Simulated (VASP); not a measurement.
System: BaTiO3, space group Pm-3m.

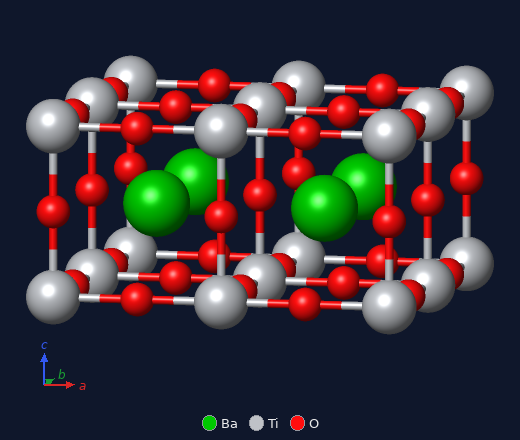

The structure (barium green, titanium light grey, oxygen red). 2×2×1 cells are drawn. Some periodic images of atoms are drawn too.

```xyz
5
Lattice="4.0060 0.0000 0.0000 0.0000 4.0060 0.0000 0.0000 0.0000 4.0060" Properties=species:S:1:pos:R:3 pbc="T T T"
Ba    2.0030    2.0030    2.0030
Ti    0.0000    0.0000    0.0000
O     0.0000    0.0000    2.0030
O     0.0000    2.0030    0.0000
O     2.0030    0.0000    0.0000
```

Level of theory: PBE, no spin polarisation; plane waves and PAW (Ba_sv_GW, Ti_sv, O), in VASP 6.6.1. Run with PAW datasets (Ba_sv_GW, Ti_sv, O), PAW release PBE 64, 8×8×8 k-mesh, ENCUT 520 eV, ISMEAR 0, SIGMA 0.01 eV.

Question: Predict the Born effective charge.

Neutrality makes the Born charges add up to zero. The most electronegative element, O, alone carries negative charge. Symmetry leaves 3 kinds of site among the 5 atoms, and equivalent atoms share their principal values. Mean Born effective charge: Ba1 2.76, Ti2 7.42, O3 -3.39 e.

Born effective charge (e), principal values of the symmetric part by kind of site:

```csv
atom,atoms with these values,low,middle,high,mean
Ba1,1,2.76,2.76,2.76,2.76
Ti2,1,7.42,7.42,7.42,7.42
O3,3,-5.88,-2.15,-2.15,-3.39
```

In full for Ba1:

```
2.76 0.00 0.00
0.00 2.76 0.00
0.00 0.00 2.76
```

The run (VASP, dielectric response, PBE, BaTiO3, 5 atoms, k-mesh 8×8×8, cutoff 520 eV) took 4.6 min on 4 MPI ranks of Intel Xeon 6975P-C (Granite Rapids), shared host.

[Lines on the potential files, build, host, timing and source positions are cut from VASP's logs without a mark.]

[Logs are printed without paths, hosts, clocks, repeated set-up lines and the standing remarks that a program may print on its own settings, such as how far it seeks lower states.]

[Hosts, paths, dates, database ids (printed as entryN), source tags and the programs' standing remarks are cut or masked in the printed files.]
